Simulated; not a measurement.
# Charge states of H_F in CaF₂

H on an F site (H_F) in CaF₂ (Fm3̄m), in a supercell of 81 atoms. The total energies were computed with PBEsol. Formation energies are given with chemical potentials of the pure elements. For F that is the F-rich limit. Other conditions shift all charge states alike, by an amount that depends on the compounds of H too. Each straight piece belongs to one charge state, whose charge is the slope; dots mark the transition levels.

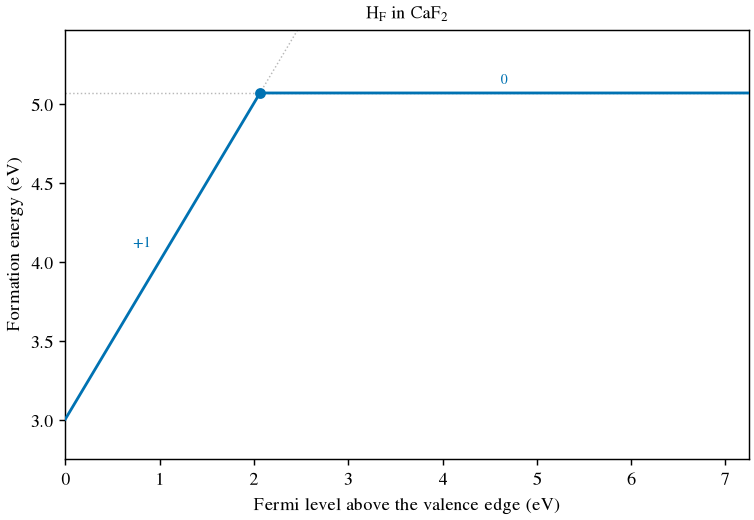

As the Fermi level rises through the gap, the lowest state goes +1 → 0. The transition level is ε(+1/0) = 2.06 eV, counted from the valence edge.

Charge states from +1 to −1 were run. In charge state −1 carriers would sit in a band of the host, so it is left out. Charged states carry corrections for the periodic images and the potential's zero, of up to 0.17 eV. The gap of 7.25 eV is that of PBEsol, which is as a rule too small; with a hybrid functional levels can move by an eV or more too. The chemical potential of H is that of the pure element; where a compound with the host's elements holds it more firmly, the true limit is lower, which raises all these energies alike and leaves the levels alone.

Wall times in the study that this comes from, which may hold more runs than are used here, all on 4 threads of Intel Xeon Platinum 8259CL at 2.50GHz (Skylake/Cascade Lake), shared host:

| run | level | formula | atoms | charge | k-mesh | cutoff | runs | wall time |
| --- | --- | --- | --- | --- | --- | --- | --- | --- |
| relaxation of atoms | PBEsol, spin-polarised | Ca27HF53 | 81 | -1 | 1×1×1 | 420 eV | 1 | 3.4 min |
| relaxation of atoms | PBEsol | Ca27HF53 | 81 | 0 | 1×1×1 | 420 eV | 1 | 1.7 min |
| relaxation of atoms | PBEsol, spin-polarised | Ca27HF53 | 81 | +1 | 1×1×1 | 420 eV | 1 | 5.3 min |
| relaxation of atoms | PBEsol | CaF2 | 3 in the unit cell | 0 | 1×1×1 | 420 eV | 1 | 29 s |
| SCF and bands | PBEsol | CaF2 | 3 | 0 | 9×9×9 | 420 eV | 2 | 1.5 to 1.8 s each |
| SCF and fields at the nuclei, from a saved state | PBEsol, spin-polarised | Ca27HF53 | 81 | -1 | 2×2×2 | 420 eV | 1 | 7.1 min |
| SCF, from a saved state | PBEsol | Ca27HF53 | 81 | 0 | 2×2×2 | 420 eV | 3 | 2.8 to 3 min each |
| SCF and fields at the nuclei, from a saved state | PBEsol, spin-polarised | Ca27HF53 | 81 | +1 | 2×2×2 | 420 eV | 1 | 5 min |
| SCF | PBEsol | CaF2 | 81 | 0 | 2×2×2 | 420 eV | 1 | 48 s |
| place-levels (post-processing) | PBEsol | Ca27HF53 | 81 | 0 | – | – | 1 | 0.88 s |

Each time is that of one step. Some steps read the files of earlier runs, which need not all be listed here.
